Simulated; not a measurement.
# Reflectivity of BP

BP (space group F4̄3m, No. 216); a = 4.538 Å. The run used PBE, for independent particles, on a mesh of 12 × 12 × 12 k-points with the bands interpolated in between, with Gaussian lines of 0.17 eV full width. The curve follows from the dielectric function.

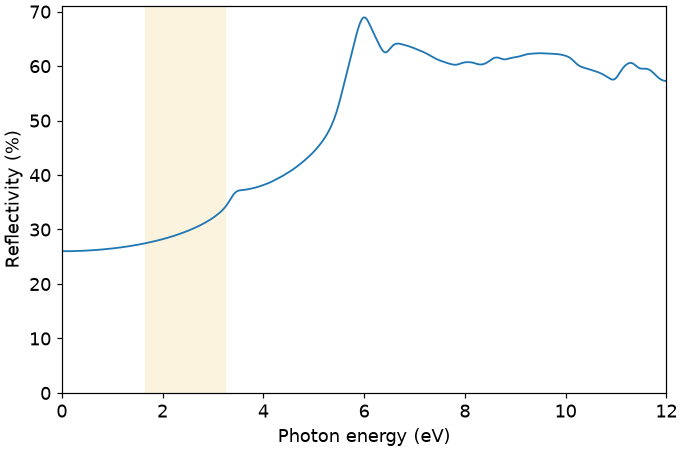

At normal incidence a surface in air reflects 28.2 % of light of 2.0 eV. In the range shown reflectivity peaks at 6.0 eV with 69 %. Visible light is shaded.

Excitons, which would raise the index near the gap, are left out. Local fields are left out too. The smallest gap of all, 1.24 eV, is indirect; the weak absorption that sets in there needs phonons and is missing here. Since PBE tends to underestimate gaps, a measured index is probably lower.

Values given without a source come from calculations.

Run time: 3.1 s on 4 threads of AMD EPYC 7B13 (Zen 3), shared host (SCF, optical response and bands, PBE, BP, 2 atoms, k-mesh 8×8×8, cutoff 420 eV, dense mesh 12×12×12).
